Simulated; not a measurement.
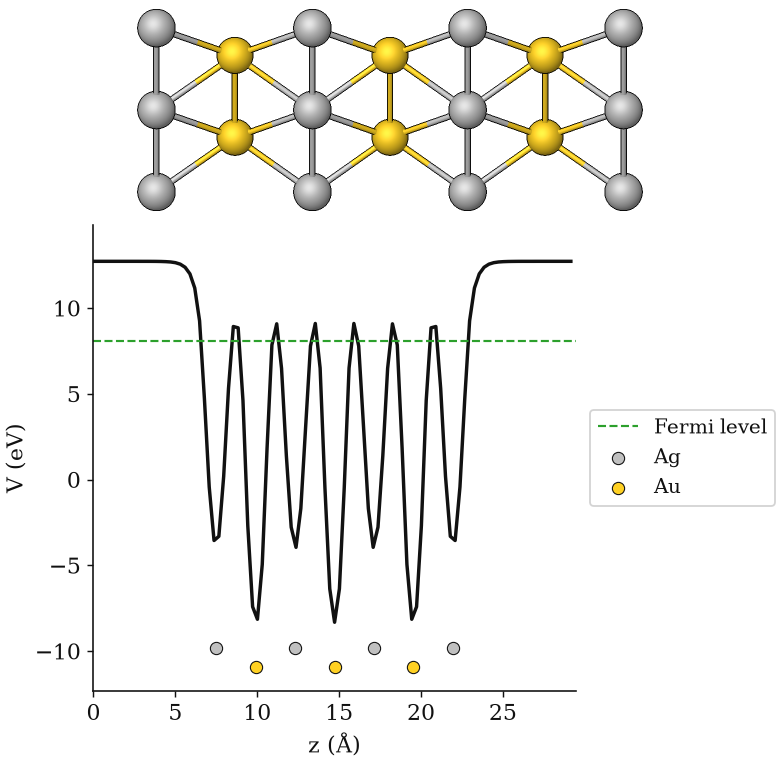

Plane-averaged electrostatic potential energy of an electron across the slab; circles at the bottom mark the heights of the atoms. The structure is drawn too.

System: a (001) slab cut from AgAu (P-6m2), of composition Ag$_{4}$Au$_{3}$ (not the bulk's), ended by Ag planes, 7 atoms in the cell.

Level of theory: DFT PBE, spin-orbit coupling, plane waves, PAW, 12×12×1 k mesh, 420 eV cutoff, Gaussian smearing of 0.1 eV.

> What is the work function?

The work function is 4.67 eV, the same on both faces. The two vacuum levels agree, so the slab has no net dipole along its normal.

> How thick are slab and vacuum?

The outermost atoms are 14.5 Å apart, which leaves 15.0 Å of vacuum in a cell 29.4 Å high.

Timing: the PBE single point with spin-orbit coupling behind this (7 atoms in its input) took 5.3 min on 4 threads of Arm Neoverse V1, with a peak memory of 3.3 GiB. The host was shared, and the program was a development build.
